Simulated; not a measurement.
# Angle-resolved view of the (100) face of fcc Ca (6-atom slab)

How far below the vacuum do the levels of the (100) face of fcc Ca (6-atom slab) lie, and where along the normal do they sit?

Program: an electronic-structure code. Level of theory: DFT, PBEsol, plane-wave PAW, default files, scalar-relativistic. Results are calculated unless marked as measured.

## Step 1: Starting point

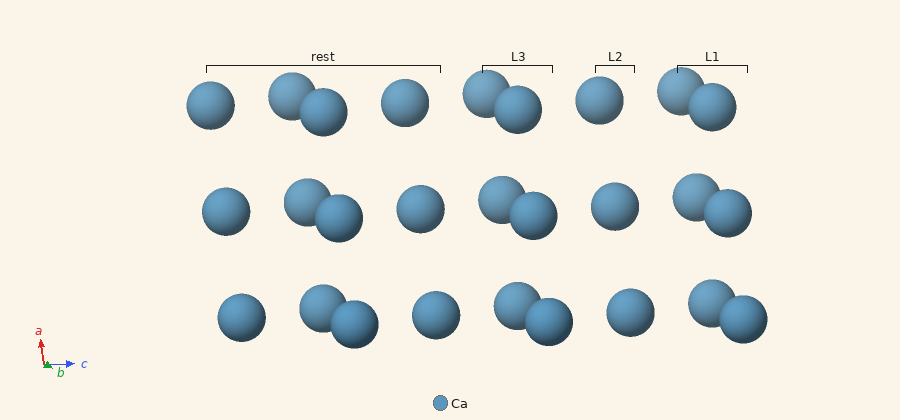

Start, viewed from the side, with the c axis across the page; calcium blue. 2×1×1 cells are drawn. Some periodic images of atoms are drawn too.

The cell holds 6 atoms: 6 Ca. Cell: a = 3.952 Å, b = 5.588 Å, c = 29.971 Å, α = 90.0°, β = 90.0°, γ = 135.0°. It derives from Ca. How the cell was made: stoichiometric; both faces alike. Regions: L1, 1 atom (1 Ca); L2, 1 atom (1 Ca); L3, 1 atom (1 Ca); rest, 3 atoms (3 Ca). Vacuum lies along c.

## Step 2: Relaxing the atoms

Levels and vacuum steps follow bond lengths, so the atoms are relaxed first. 2 atoms are held to stand for the bulk.

Contents of input.yaml:

```yaml
crystal:
  lattice:
    - [3.951595536, 0.0, 0.0]
    - [-3.951595536, 3.951595536, 0.0]
    - [0.0, 0.0, 29.971]
  atoms:
    - { symbol: Ca, position: [1.0, 1.0, 0.733075306] }
    - { symbol: Ca, position: [1.0, 0.5, 0.639845184] }
    - { symbol: Ca, position: [1.0, 1.0, 0.546615061] }
    - { symbol: Ca, position: [1.0, 0.5, 0.453384939] }
    - { symbol: Ca, position: [1.0, 1.0, 0.360154816] }
    - { symbol: Ca, position: [1.0, 0.5, 0.266924694] }
kpoints:
  mp_grid: { grid: [10, 10, 1] }
scf:
  occupations: { method: fermi_dirac, width: 0.05 }
  n_extra_bands: 8
hamiltonian:
  xc: pbesol
  pseudopotentials: { kind: paw }
output:
  forces: true
  write_potential: true
  volumetric_format: []
relax:
  f_tol: 0.03
  max_steps: 45
  constraints: [{ sites: [2, 3] }]
```

Run with:

```
> dft run input.yaml --threads 4 --pin off --max-ram 10240MiB --backend cpu --events-out ev --progress --plain --runs-dir out
```

Numbers of over 12 decimals in the logs are rounded to 6 here.

The program printed:

```text
scf.n_extra_bands = 8 over 30 filled bands (N_el = 60.0): the run solves 38 bands
Engine: dft, x86_64-unknown-linux-gnu
Pseudopotentials: kind: paw
Pseudopotential: Ca, paw, valence charge 10, recommended cutoff 420 eV (normal), Ca.paw
Functional definition: PBEsol
  exchange = pbesol_x
  correlation = pbesol_c
Crystal: 6 atoms, lattice volume = 468.000 Å³
Basis set: ecut = 420 eV, 9173 PW (Γ), exchange–correlation on 54×80×432 points (8 copies of the dense FFT grid, shifted against one another)
Bands: 38, of which v1, the nominal top of the filled ones, is band 30 counted from 1 (29 counted from 0)
Symmetry: 16 space group operations
Space group: P4/nmm (ITA 129), of the structure as read, at distance tolerance 7.8e-5 Å
k-points: 21 of 100
Non-local potential: Ca, projectors of the file, l = 0: 3, l = 1: 2, l = 2: 2
PAW form: soft (Blöchl's): semilocal exchange-correlation on the pseudo side does not see the compensation charge
PAW frozen core: Ca, regenerated for the run's functional, and the local potential with it (the file was generated under x = pbe(κ = 0.804, μ = 0.219515), c = pbe(β = 0.066725))
PAW one-centre angular grid: Ca, 110 points (default); XC on 64 Gauss nodes
Initial density: superposition of atomic densities (neutral atoms: chi_scale 0, normalization atom), corrected by the library's trained network
Initial wavefunctions: pseudopotential atomic-orbital guess
Functional: x = pbesol(κ = 0.804, μ = 0.123457), c = pbesol(β = 0.046)
SCF iter   1: F=—  HF=-10761.410423 eV  |F-HF|=—  |Δ(HF+E_count)|=         —  Δρ=2.72e-3  dr2=1.47e0  ethr=1.77e-3  ⟨swp⟩=13.7  Hψ=4757  notcnv=0
preconditioner: auto → LDOS  [metal: Δε(μ)=0.024 eV  Ē_g=2.033 eV  σ=0.050 eV  W_gap=0.12  n_scr=62 (ndim 8)  ℏωp=5.9 eV  f_vac=0.384  D(μ)=8.63/eV (n_scr^D=52)  β→1.0]
SCF iter   2: F=—  HF=-10761.369794 eV  |F-HF|=—  |Δ(HF+E_count)|=   4.06e-2  Δρ=1.15e-3  dr2=3.39e-2  ethr=1.77e-3  ⟨swp⟩=2.1  Hψ=1091  notcnv=0
SCF iter   3: F=—  HF=-10761.369345 eV  |F-HF|=—  |Δ(HF+E_count)|=   4.50e-4  Δρ=7.90e-4  dr2=1.49e-2  ethr=5.65e-5  ⟨swp⟩=2.5  Hψ=1481  notcnv=0
SCF iter   4: F=—  HF=-10761.368573 eV  |F-HF|=—  |Δ(HF+E_count)|=   7.71e-4  Δρ=1.84e-4  dr2=4.70e-4  ethr=2.49e-5  ⟨swp⟩=2.0  Hψ=1125  notcnv=0
SCF iter   5: F=—  HF=-10761.368531 eV  |F-HF|=—  |Δ(HF+E_count)|=   4.24e-5  Δρ=5.34e-5  dr2=4.12e-5  ethr=7.84e-7  ⟨swp⟩=2.0  Hψ=1236  notcnv=0
SCF iter   6: F=-10761.368535 eV  HF=-10761.368536 eV  |F-HF|=1.05e-6  |Δ(HF+E_count)|=   5.80e-6  Δρ=1.32e-5  dr2=2.96e-6  ethr=3.75e-8  ⟨swp⟩=12.9  Hψ=6822  notcnv=0
SCF 1 converged in 6 iterations: F = -10761.368535 eV  dr2 = 2.96e-6
  greatest PAW one-centre occupation: 0.996 electrons in one spin orbital (limit 2), on the Ca atom at site 5 (counted from 0), in its partial waves of l = 0
relax step   1: F+E_penalty+E_count = -10761.36853542 eV  Δ(F+E_penalty+E_count) = +0.000e0 eV  max|allowed force component| = 1.879e-1 eV/Å  Δτ_max = 0.0000 Å  (6 SCF iters, dr2 threshold 2.25e-5 eV, accepted)
Initial density: handed on by an earlier stage of this run
Initial wavefunctions: those handed on with the density
iter 1 solved again at ethr=4.95e-4 eV; its pass at ethr=3.10e-3 eV (dr2=2.97e-1 eV) is discarded
SCF iter   1: F=—  HF=-10761.417229 eV  |F-HF|=—  |Δ(HF+E_count)|=         —  Δρ=1.93e-3  dr2=2.72e-1  ethr=4.95e-4  ⟨swp⟩=1.0  Hψ=3458  notcnv=0
preconditioner: auto → LDOS  [metal: Δε(μ)=0.023 eV  Ē_g=2.053 eV  σ=0.050 eV  W_gap=0.12  n_scr=62 (ndim 8)  ℏωp=5.9 eV  f_vac=0.396  D(μ)=10.03/eV (n_scr^D=62)  β→1.0]
SCF iter   2: F=—  HF=-10761.406109 eV  |F-HF|=—  |Δ(HF+E_count)|=   1.11e-2  Δρ=8.28e-4  dr2=9.42e-3  ethr=4.54e-4  ⟨swp⟩=2.0  Hψ=971  notcnv=0
SCF iter   3: F=—  HF=-10761.405239 eV  |F-HF|=—  |Δ(HF+E_count)|=   8.70e-4  Δρ=5.03e-4  dr2=4.18e-3  ethr=1.57e-5  ⟨swp⟩=2.0  Hψ=1440  notcnv=0
SCF iter   4: F=—  HF=-10761.404868 eV  |F-HF|=—  |Δ(HF+E_count)|=   3.70e-4  Δρ=1.70e-4  dr2=9.07e-4  ethr=6.96e-6  ⟨swp⟩=2.0  Hψ=976  notcnv=0
SCF iter   5: F=—  HF=-10761.405227 eV  |F-HF|=—  |Δ(HF+E_count)|=   3.59e-4  Δρ=5.03e-5  dr2=7.01e-5  ethr=1.51e-6  ⟨swp⟩=1.9  Hψ=843  notcnv=0
SCF iter   6: F=-10761.405227 eV  HF=-10761.405227 eV  |F-HF|=3.31e-7  |Δ(HF+E_count)|=   3.21e-7  Δρ=1.10e-5  dr2=1.20e-6  ethr=3.68e-9  ⟨swp⟩=10.6  Hψ=6186  notcnv=0
SCF 2 converged in 6 iterations: F = -10761.405227 eV  dr2 = 1.20e-6
relax step   2: F+E_penalty+E_count = -10761.40522686 eV  Δ(F+E_penalty+E_count) = -3.669e-2 eV  max|allowed force component| = 1.159e-1 eV/Å  Δτ_max = 0.1488 Å  (6 SCF iters, dr2 threshold 2.21e-6 eV, accepted)
iter 1 solved again at ethr=6.42e-4 eV; its pass at ethr=3.10e-3 eV (dr2=3.85e-1 eV) is discarded
SCF iter   1: F=—  HF=-10761.443874 eV  |F-HF|=—  |Δ(HF+E_count)|=         —  Δρ=2.49e-3  dr2=3.48e-1  ethr=6.42e-4  ⟨swp⟩=1.0  Hψ=3419  notcnv=0
preconditioner: auto → LDOS  [metal: Δε(μ)=0.029 eV  Ē_g=2.073 eV  σ=0.050 eV  W_gap=0.14  n_scr=62 (ndim 8)  ℏωp=5.9 eV  f_vac=0.410  D(μ)=10.08/eV (n_scr^D=62)  β→1.0]
SCF iter   2: F=—  HF=-10761.425800 eV  |F-HF|=—  |Δ(HF+E_count)|=   1.81e-2  Δρ=1.07e-3  dr2=1.50e-2  ethr=5.81e-4  ⟨swp⟩=2.0  Hψ=993  notcnv=0
SCF iter   3: F=—  HF=-10761.424442 eV  |F-HF|=—  |Δ(HF+E_count)|=   1.36e-3  Δρ=5.89e-4  dr2=5.49e-3  ethr=2.50e-5  ⟨swp⟩=2.1  Hψ=1450  notcnv=0
SCF iter   4: F=—  HF=-10761.423984 eV  |F-HF|=—  |Δ(HF+E_count)|=   4.58e-4  Δρ=2.36e-4  dr2=1.24e-3  ethr=9.15e-6  ⟨swp⟩=2.0  Hψ=1032  notcnv=0
SCF iter   5: F=—  HF=-10761.423917 eV  |F-HF|=—  |Δ(HF+E_count)|=   6.65e-5  Δρ=6.80e-5  dr2=1.02e-4  ethr=2.06e-6  ⟨swp⟩=2.0  Hψ=871  notcnv=0
SCF iter   6: F=—  HF=-10761.423911 eV  |F-HF|=—  |Δ(HF+E_count)|=   6.75e-6  Δρ=1.45e-5  dr2=2.86e-6  ethr=1.70e-7  ⟨swp⟩=2.0  Hψ=949  notcnv=0
SCF iter   7: F=—  HF=-10761.424317 eV  |F-HF|=—  |Δ(HF+E_count)|=   4.06e-4  Δρ=9.18e-6  dr2=6.49e-7  ethr=4.77e-9  ⟨swp⟩=2.1  Hψ=1338  notcnv=0
SCF iter   8: F=-10761.424317 eV  HF=-10761.424317 eV  |F-HF|=2.96e-8  |Δ(HF+E_count)|=   5.67e-8  Δρ=2.14e-6  dr2=3.76e-8  ethr=1.67e-10  ⟨swp⟩=10.3  Hψ=6292  notcnv=0
SCF 3 converged in 8 iterations: F = -10761.424317 eV  dr2 = 3.76e-8
relax step   3: F+E_penalty+E_count = -10761.42431678 eV  Δ(F+E_penalty+E_count) = -1.909e-2 eV  max|allowed force component| = 3.153e-2 eV/Å  Δτ_max = 0.1920 Å  (8 SCF iters, accepted)
SCF iter   1: F=—  HF=-10761.425940 eV  |F-HF|=—  |Δ(HF+E_count)|=         —  Δρ=5.84e-4  dr2=5.36e-2  ethr=2.43e-4  ⟨swp⟩=4.0  Hψ=1736  notcnv=0
preconditioner: auto → LDOS  [metal: Δε(μ)=0.031 eV  Ē_g=2.065 eV  σ=0.050 eV  W_gap=0.15  n_scr=62 (ndim 8)  ℏωp=5.9 eV  f_vac=0.410  D(μ)=10.19/eV (n_scr^D=62)  β→1.0]
SCF iter   2: F=—  HF=-10761.424358 eV  |F-HF|=—  |Δ(HF+E_count)|=   1.58e-3  Δρ=2.12e-4  dr2=1.66e-3  ethr=8.94e-5  ⟨swp⟩=1.0  Hψ=966  notcnv=0
SCF iter   3: F=—  HF=-10761.424372 eV  |F-HF|=—  |Δ(HF+E_count)|=   1.35e-5  Δρ=1.78e-4  dr2=8.63e-4  ethr=2.77e-6  ⟨swp⟩=2.2  Hψ=1085  notcnv=0
SCF iter   4: F=—  HF=-10761.424321 eV  |F-HF|=—  |Δ(HF+E_count)|=   5.07e-5  Δρ=6.09e-5  dr2=4.15e-5  ethr=1.44e-6  ⟨swp⟩=2.0  Hψ=924  notcnv=0
SCF iter   5: F=—  HF=-10761.424715 eV  |F-HF|=—  |Δ(HF+E_count)|=   3.94e-4  Δρ=1.23e-5  dr2=1.87e-6  ethr=6.91e-8  ⟨swp⟩=2.0  Hψ=1186  notcnv=0
SCF iter   6: F=—  HF=-10761.424715 eV  |F-HF|=—  |Δ(HF+E_count)|=   3.79e-7  Δρ=6.36e-6  dr2=2.75e-7  ethr=3.12e-9  ⟨swp⟩=2.0  Hψ=1342  notcnv=0
SCF iter   7: F=-10761.424715 eV  HF=-10761.424715 eV  |F-HF|=1.12e-9  |Δ(HF+E_count)|=   4.29e-8  Δρ=1.42e-6  dr2=3.30e-8  ethr=1.67e-10  ⟨swp⟩=10.6  Hψ=5113  notcnv=0
SCF 4 converged in 7 iterations: F = -10761.424715 eV  dr2 = 3.30e-8
relax step   4: F+E_penalty+E_count = -10761.42471543 eV  Δ(F+E_penalty+E_count) = -3.987e-4 eV  max|allowed force component| = 1.728e-2 eV/Å  Δτ_max = 0.0346 Å  (7 SCF iters, accepted)
NSCF: frozen V_eff on 21 k-points
the band table was solved once a step of the walk had ended and its energy, with any forces and stress, was formed, with the checks that follow a solve (4141 applications of the Hamiltonian). They found nothing against the state; the energy, forces and stress were not computed again (output.eigenvalues in the input reference)
WARN: The output density's exchange-correlation potential varies sharply where the density is thin. Do not read a vacuum level from v_tot or v_xc, or from such a field of the output density. On a cell that repeats whose density bears no net charge and no dipole along the vacuum's axis use v_es (v_loc + v_h of the components); under efield.dipole_correction with no amplitude use v_es + v_field, which holds any externa [...]
SCF converged after 7 iterations
Free energy (F): -10761.424715 eV
Harris-Foulkes:  -10761.424715 eV  (|F-HF|=1.12e-9)
Internal energy: -10761.346608 eV  (E = F + TS)
E sigma→0 (E₀):  -10761.385662 eV
Entropy (-TS):   -0.078108 eV (-13.018 meV/atom)
Fermi energy:    1.453067 eV
--- Per-component energies (eV) ---
  E_band       = -1262.812534
  E_kinetic    = 1649.536368
  E_local      = -28315.430053  (includes V_loc(G=0)·N_el)
  E_nonlocal   = 388.107079
  E_hartree    = 13205.237103
  E_xc         = -803.698163
  E_vxc        = -1006.815013  (∫ρ·V_xc dr)
  E_paw        = -5020.177454  (= ΣΔE_a)
  E_vpaw       = -388.705283  (= ΣTr[D̂ρ^β])
  E_aug_tail   = -0.000034  (compensation charges beyond the density's cutoff)
  E_ewald      = 8134.365781
  E_core_change = 0.712766  (= ΣΔE_core)
  E_smearing   = -0.078108  (= −TS)
  E_closure    = -0.000000  (closes the sum)
  Σ components = -10761.424715   (vs F -10761.424715, Δ=0.00e0)
--- Forces (eV/Å), atoms counted from 1 ---
  atom   1  Ca     0.00000000     0.00000000    -0.00638943
  atom   2  Ca     0.00000000     0.00000000     0.01728233
  atom   3  Ca     0.00000000     0.00000000    -0.13644413
  atom   4  Ca     0.00000000     0.00000000     0.13644413
  atom   5  Ca     0.00000000     0.00000000    -0.01728233
  atom   6  Ca     0.00000000     0.00000000     0.00638943
  max |Σ_I F_I| component: 3.47e-18 eV/Å
--- Band table (eV; the first three rows and the last of 21) ---
  k-point 0: bands = [... 26 lower, -1.5434, -0.7934, 0.0562, 0.7391, 1.9584, 1.9825, 2.0047, 2.0660, ... 4 higher]
  k-point 1: bands = [... 26 lower, -1.4407, -0.6955, 0.1474, 0.8275, 1.9488, 2.0224, 2.0574, 2.0616, ... 4 higher]
  k-point 2: bands = [... 26 lower, -1.1420, -0.4140, 0.4065, 1.0774, 1.8254, 1.9284, 2.1483, 2.2019, ... 4 higher]
  k-point 20: bands = [... 26 lower, 1.2638, 1.2638, 1.5826, 1.5826, 1.9518, 1.9518, 1.9525, 1.9525, ... 4 higher]
--- Relaxed structure (4 steps of the walk, 4 accepted, 0 SCFs on fresh bases) ---
  F+E_penalty+E_count = -10761.42471543 eV   max|allowed force component| = 1.728e-2 eV/Å
  atoms:
    - { symbol: Ca, position: [1.0, 1.0, 0.720951] }
    - { symbol: Ca, position: [1.0, 0.5, 0.634466] }
    - { symbol: Ca, position: [1.0, 1.0, 0.546615061] }
    - { symbol: Ca, position: [1.0, 0.5, 0.453385] }
    - { symbol: Ca, position: [1.0, 1.0, 0.365534] }
    - { symbol: Ca, position: [1.0, 0.5, 0.279049] }
```

Wall time 16 s (4 threads of Intel Xeon Platinum 8488C (Sapphire Rapids), shared host); peak memory 1 GiB; 60 s of CPU time.

Relaxation path:

```csv
step,energy less that of the first step (eV),largest force component (eV/Å)
1,0.0000,0.1879
2,-0.0367,0.1159
3,-0.0558,0.0315
4,-0.0562,0.0173
```

The run keeps the 16 symmetry operations that it works with, so distortions that break them were not tested.

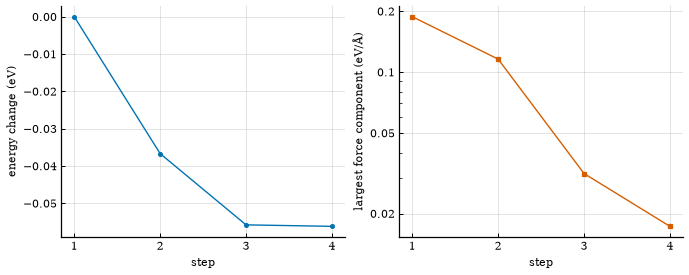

Energy and largest force along the relaxation.

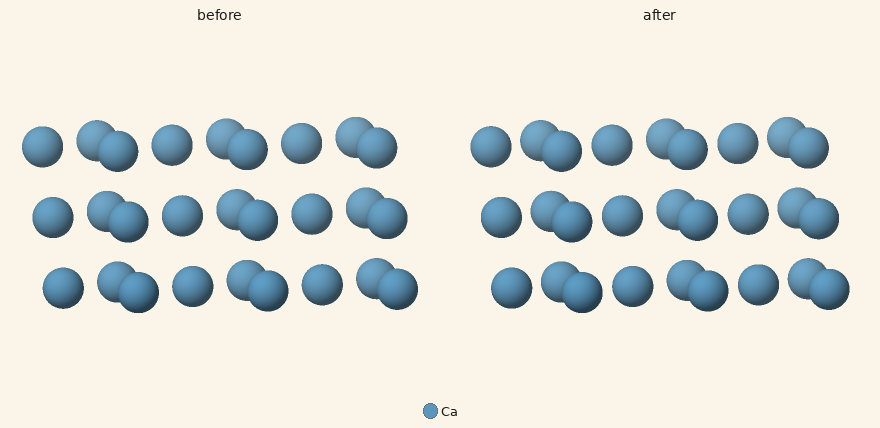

Before and after, at one scale.

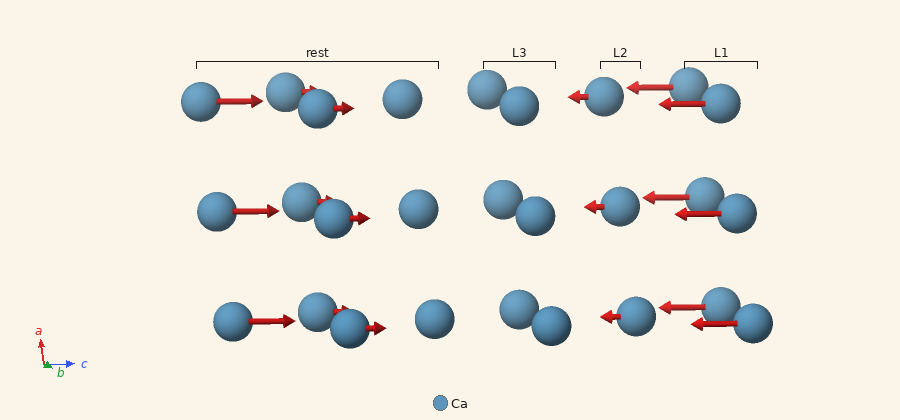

Displacements in the relaxation, exaggerated; the longest in the cell stands for 0.36 Å. 2×1×1 cells are drawn. Some periodic images of atoms are drawn too.

The atoms that moved most (Å):

```csv
atom,dx,dy,dz,length
Ca1,0.000,0.000,-0.363,0.363
Ca6,0.000,0.000,0.363,0.363
Ca2,0.000,0.000,-0.161,0.161
Ca5,0.000,0.000,0.161,0.161
```

Final coordinates:

```cif
data_structure
_symmetry_space_group_name_H-M 'P 1'
_symmetry_Int_Tables_number 1
_cell_length_a 3.9516
_cell_length_b 5.5884
_cell_length_c 29.9710
_cell_angle_alpha 90.000
_cell_angle_beta 90.000
_cell_angle_gamma 135.000
_cell_volume 468.00
loop_
_atom_site_label
_atom_site_type_symbol
_atom_site_fract_x
_atom_site_fract_y
_atom_site_fract_z
_atom_site_occupancy
Ca1 Ca 0.00000 0.00000 0.72095 1
Ca2 Ca 0.00000 0.50000 0.63447 1
Ca3 Ca 0.00000 0.00000 0.54662 1
Ca4 Ca 0.00000 0.50000 0.45338 1
Ca5 Ca 0.00000 0.00000 0.36553 1
Ca6 Ca 0.00000 0.50000 0.27905 1
```

Numbers from this step:

| Property | Result |
| --- | --- |
| free energy | -10761.4247 eV |
| energy at zero smearing | -10761.3857 eV |
| smearing term TS | 0.07811 eV |
| Fermi energy | 1.453 eV |
| symmetry operations | 16 |
| work function, upper face | 2.785 eV |
| work function, lower face | 2.785 eV |

The relaxation ends 9.4 meV an atom lower, with a largest force component of 0.017 eV/Å on the free atoms.

[end of part 1 of 2]

[Logs are printed without paths, hosts, clocks, repeated set-up lines and the standing remarks that a program may print on its own settings, such as how far it seeks lower states.]

[Hosts, paths, dates, database ids (printed as entryN), source tags and the programs' standing remarks are cut or masked in the printed files.]

[Maps of the electrostatic potential energy from the program leave out the sawtooth potential of an applied field or a dipole correction, so their vacuum need not be flat; work functions include it.]
